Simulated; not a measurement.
## YHg: single-point calculation

- system: YHg (P4mm, 2 atoms in the cell)
- method: DFT r2SCAN, scalar-relativistic, plane waves, PAW, no spin polarisation

The structure derives from an entry of the Crystallography Open Database. It belongs to a series of runs on one base structure; here: all Y atoms moved -0.200 Å, as atom 1 along Cartesian [0 0 1]. Figures and captions count atoms from 1; the log counts them from 0 in places.

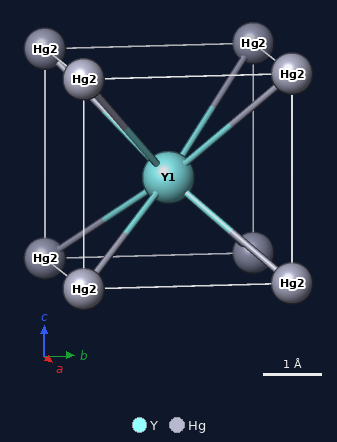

The structure as given in the input (ball-and-stick view of the cell of the calculation, seen slightly off an axis; atoms are numbered from 1 in the order of the input). An atom can appear more than once, as a periodic image. Near neighbours in the periodic cell (some may lie outside the picture): Y has 8 Hg at 3.08 to 3.31 Å; Hg has 8 Y at 3.08 to 3.31 Å.

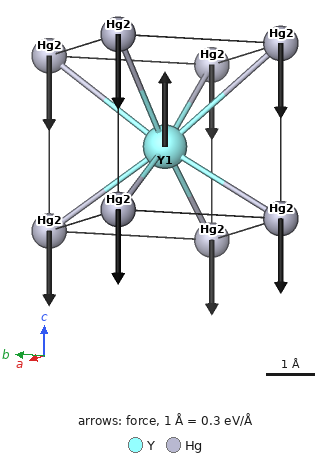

Forces on the atoms as black arrows (ball-and-stick view of the cell of the calculation, seen at an oblique angle; atoms are numbered from 1 in the order of the input). The largest act on Hg2 (0.48 eV/Å); Y1 (0.48 eV/Å). The geometry is not a stationary point of this energy.

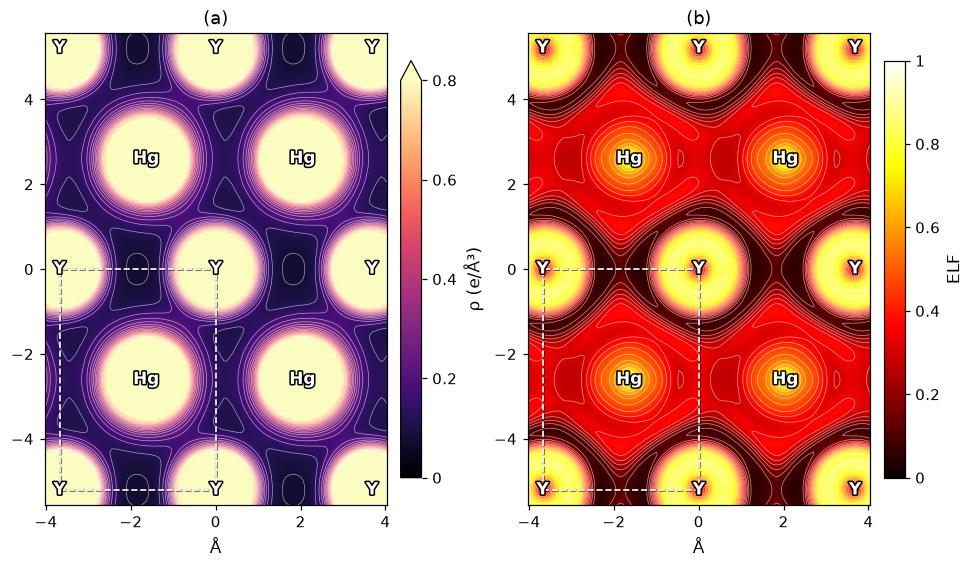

(a) valence pseudo-density; (b) ELF on the (11̄0) plane of the conventional cell. Y–Hg (3.08 Å): ρ at the midpoint is about 0.2 e/Å³; the ELF is about 0.25 at the midpoint (no localised pair between them). Y–Hg (3.31 Å): ρ is about 0.14 e/Å³ halfway; the ELF is about 0.25 at the midpoint (no shared electron pair). Away from the nuclei the density in this plane falls to 0.07 e/Å³ at its lowest. The strong features right at Y and Hg lie inside the PAW spheres (semicore, d or f shells) and say nothing about bonding. In a PAW calculation such maps are meaningful between the atoms, not at the nuclei.

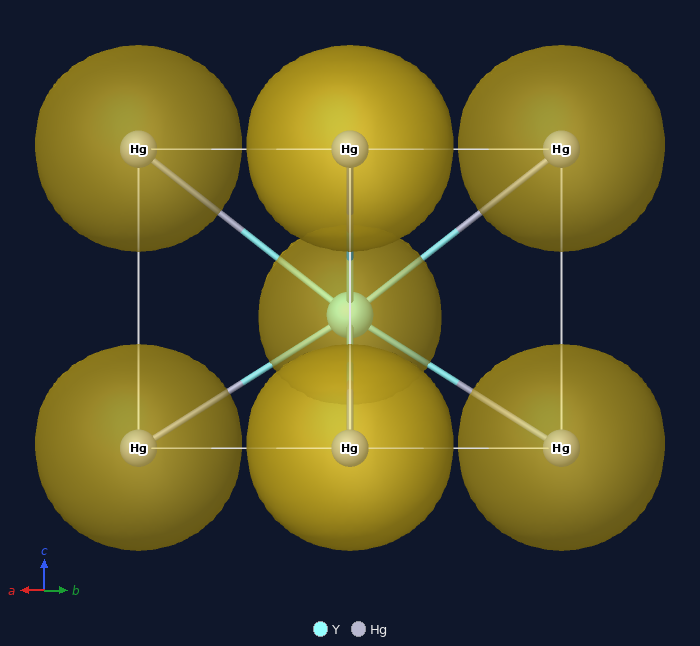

Isosurface of the valence electron density at 0.3 e/Å³ (yellow), seen along [110]. Sticks mark near contacts. The outline is the cell set on symmetry axes. At this value the density breaks into separate islands; it holds about 85 % of the electrons treated as valence (semicore included). It is pinched off along the Y–Hg (3.08 Å) and Y–Hg (3.31 Å) contacts. On the grid the lowest density along these lines, outside the cores, is 0.18 e/Å³ (Y–Hg, 3.08 Å) and 0.13 e/Å³ (Y–Hg, 3.31 Å).

The input and output of the run follow.

The input
```yaml
crystal:
  lattice:
    - [3.682, 0.0, 0.0]
    - [0.0, 3.682, 0.0]
    - [0.0, 0.0, 3.682]
  atoms:
    - { symbol: "Y", position: [0.5, 0.5, 0.4456816947] }
    - { symbol: Hg, position: [0.0, 0.0, 0.0] }
basis:
  ecutwfc: 500
kpoints:
  mp_grid: { grid: [14, 14, 14] }
hamiltonian:
  xc: r2scan
scf:
  occupations: { method: gaussian, width: 0.15 }
output:
  forces: true
  stress: true
  eigenvalues: true
  write_density: true
  write_potential: true
  elf: true
  volumetric_format: npy
```

Run as:
```bash
dft run input.yaml --threads 1 --pin off --max-ram 2560MiB --backend cpu --events-out ev --progress --plain --runs-dir out
```

The program's output
```
Engine: dft, aarch64-unknown-linux-gnu
Pseudopotentials: kind: paw
Pseudopotential: Y, paw, valence charge 11, recommended cutoff 500 eV (meta_gga), Y.paw
Pseudopotential: Hg, paw, valence charge 20, recommended cutoff 500 eV (meta_gga), Hg.paw
Functional definition: r2SCAN
  parameter k0 = 0.174
  parameter k1 = 0.065
  parameter a1 = 4.9479
  exchange = r2scan_x(k0 = k0, k1 = k1, a1 = a1)
  correlation = r2scan_c
Crystal: 2 atoms, lattice volume = 49.917 Å³
Basis set: ecut = 500 eV, 1309 PW (Γ), exchange–correlation on 108×108×108 points (64 copies of the dense FFT grid, shifted against one another)
Bands: 20, of which v1, the nominal top of the filled ones, is band 16 counted from 1 (15 counted from 0)
Symmetry: 8 space group operations
Space group: P4mm (ITA 99), of the structure as read, at distance tolerance 3.7e-5 Å
k-points: 288 of 2744 (time reversal used)
Non-local potential: Y, projectors of the file, l = 0: 3, l = 1: 2, l = 2: 2, l = 3: 1
Non-local potential: Hg, projectors of the file, l = 0: 3, l = 1: 2, l = 2: 2, l = 3: 1
PAW form: soft (Blöchl's): semilocal exchange-correlation on the pseudo side does not see the compensation charge
PAW frozen core: Y, regenerated for the run's functional (the file was generated under x = pbe(κ = 0.804, μ = 0.2195149727645171), c = pbe(β = 0.06672455060314922))
PAW frozen core: Hg, regenerated for the run's functional (the file was generated under x = pbe(κ = 0.804, μ = 0.2195149727645171), c = pbe(β = 0.06672455060314922))
PAW one-centre angular grid: Y, 590 points (default); XC on 160 Gauss nodes
PAW one-centre angular grid: Hg, 590 points (default); XC on 160 Gauss nodes
Initial density: superposition of atomic densities (neutral atoms: chi_scale 0, normalization atom), corrected by the library's trained network
Initial wavefunctions: pseudopotential atomic-orbital guess
Functional: x = r2scan, c = r2scan; τ floored in thin density (d = 2e-4 eV/Å³)
SCF iter   1: F=—  HF=-17688.680691 eV  |F-HF|=—  |Δ(HF+E_count)|=         —  Δρ=7.65e-3  dr2=5.65e-2  dr2_τ=9.85e-3  ethr=1.77e-3  ⟨swp⟩=5.1  Hψ=23200  notcnv=0
preconditioner: auto → Kerker (q_TF=auto, 2.520 Å⁻¹)  [metal: Δε(μ)=0.022 eV  Ē_g=9.096 eV  σ=0.150 eV  W_gap=0.08  n_scr=18 (ndim 8)  ℏωp=20.4 eV  f_vac=0.000  D(μ)=1.31/eV (n_scr^D=6)]
SCF iter   2: F=—  HF=-17688.707803 eV  |F-HF|=—  |Δ(HF+E_count)|=   2.71e-2  Δρ=4.78e-3  dr2=2.51e-2  dr2_τ=5.48e-4  ethr=1.82e-4  ⟨swp⟩=2.0  Hψ=8621  notcnv=0
SCF iter   3: F=—  HF=-17688.702558 eV  |F-HF|=—  |Δ(HF+E_count)|=   5.24e-3  Δρ=1.12e-3  dr2=8.87e-4  dr2_τ=1.57e-4  ethr=8.09e-5  ⟨swp⟩=2.3  Hψ=8127  notcnv=0
SCF iter   4: F=—  HF=-17688.702709 eV  |F-HF|=—  |Δ(HF+E_count)|=   1.51e-4  Δρ=3.41e-4  dr2=8.72e-5  dr2_τ=3.32e-6  ethr=2.86e-6  ⟨swp⟩=2.4  Hψ=8640  notcnv=0
SCF iter   5: F=—  HF=-17688.702735 eV  |F-HF|=—  |Δ(HF+E_count)|=   2.56e-5  Δρ=8.20e-5  dr2=3.00e-6  dr2_τ=2.39e-7  ethr=2.81e-7  ⟨swp⟩=2.6  Hψ=9094  notcnv=0
SCF iter   6: F=—  HF=-17688.702737 eV  |F-HF|=—  |Δ(HF+E_count)|=   2.66e-6  Δρ=2.52e-5  dr2=4.44e-7  dr2_τ=2.49e-8  ethr=9.66e-9  ⟨swp⟩=2.0  Hψ=8168  notcnv=0
SCF iter   7: F=-17688.702738 eV  HF=-17688.702738 eV  |F-HF|=1.80e-8  |Δ(HF+E_count)|=   2.97e-7  Δρ=9.69e-6  dr2=8.14e-8  dr2_τ=8.80e-9  ethr=3.23e-10  ⟨swp⟩=9.7  Hψ=38760  notcnv=0
SCF 1 converged in 7 iterations: F = -17688.702738 eV  dr2 = 8.14e-8
  greatest PAW one-centre occupation: 1.002 electrons in one spin orbital (limit 2), on the Hg atom at site 1 (counted from 0), in its partial waves of l = 0
SCF converged after 7 iterations
Free energy (F): -17688.702738 eV
Harris-Foulkes:  -17688.702738 eV  (|F-HF|=1.80e-8)
Internal energy: -17688.686971 eV  (E = F + TS)
E sigma→0 (E₀):  -17688.694854 eV
Entropy (-TS):   -0.015766 eV (-7.883 meV/atom)
Fermi energy:    13.965323 eV
--- Per-component energies (eV) ---
  E_band       = -526.583358
  E_kinetic    = 909.284979
  E_local      = -3339.964517  (includes V_loc(G=0)·N_el)
  E_nonlocal   = 119.654966
  E_hartree    = 1386.977825
  E_xc         = -378.297650
  E_vxc        = -515.463110  (∫ρ·V_xc dr)
  E_paw        = -12810.789186  (= ΣΔE_a)
  E_vpaw       = -506.796391  (= ΣTr[D̂ρ^β])
  E_aug_tail   = 0.000389  (compensation charges beyond the density's cutoff)
  E_vtau       = 32.758409  (kinetic-family band-sum trace: ∫τ·v_τ [+ j·A + Jᵃ·Aᵃ] dr)
  E_ewald      = -3575.250896
  E_core_change = -0.302881  (= ΣΔE_core)
  E_smearing   = -0.015766  (= −TS)
  E_closure    = 0.000000  (closes the sum)
  Σ components = -17688.702738   (vs F -17688.702738, Δ=0.00e0)
--- Forces (eV/Å), atoms counted from 1 ---
  atom   1  Y     -0.00000000     0.00000000     0.47642921
  atom   2  Hg     0.00000000     0.00000000    -0.47651922
  max |Σ_I F_I| component: 9.00e-5 eV/Å
--- Stress (GPa, compression-positive) ---
        2.250964       0.000000      -0.000000
        0.000000       2.250964       0.000000
       -0.000000       0.000000       1.822572
  P = ⅓ Tr σ = 2.1082 GPa (21.082 kbar)
--- Band table (eV; the first three rows and the last of 288) ---
  k-point 0: bands = ["-104.0503", "-51.8290", "-51.8290", "-51.8220", "-30.8945", "-10.1188", "-10.1188", "-10.1084", "5.4906", "5.6570", "5.6933", "6.2798", "6.3127", "6.3127", "14.2075", "14.3863", "17.8785", "17.8785", "17.9920", "18.6063"]
  k-point 1: bands = ["-104.0502", "-51.8290", "-51.8290", "-51.8221", "-30.8936", "-10.1217", "-10.1179", "-10.1179", "5.5623", "5.6645", "5.7243", "6.2829", "6.3061", "6.3061", "14.1752", "14.3757", "17.3931", "17.3931", "17.9794", "18.4103"]
  k-point 2: bands = ["-104.0502", "-51.8290", "-51.8290", "-51.8226", "-30.8913", "-10.1590", "-10.1153", "-10.1153", "5.6856", "5.7105", "5.8772", "6.2876", "6.2876", "6.2913", "13.9956", "14.3458", "16.7448", "16.7448", "17.7861", "17.9442"]
  k-point 287: bands = ["-104.0502", "-51.8317", "-51.8317", "-51.8247", "-30.8462", "-10.3105", "-10.3105", "-10.2991", "5.9483", "5.9594", "5.9594", "6.7340", "6.7424", "11.3069", "11.8092", "11.8092", "12.3878", "19.0608", "19.0639", "19.5909"]
```

Results in brief

- outcome: converged
- space group (tolerance 0.01 Å): P4mm (99)
- electrons treated: 31
- free energy: −17688.7027 eV
- Fermi energy: 13.965 eV
- gap on the k-point mesh: none (metallic)
- pressure: 2.11 GPa
- largest force (length of the vector): 0.477 eV/Å
- hardware: 1 thread of Arm Neoverse V2, 24 GiB of memory available, shared host
- wall time: 64 s
- peak memory: 0.67 GiB

Notes

Spin–orbit coupling is left out, which matters for Hg.
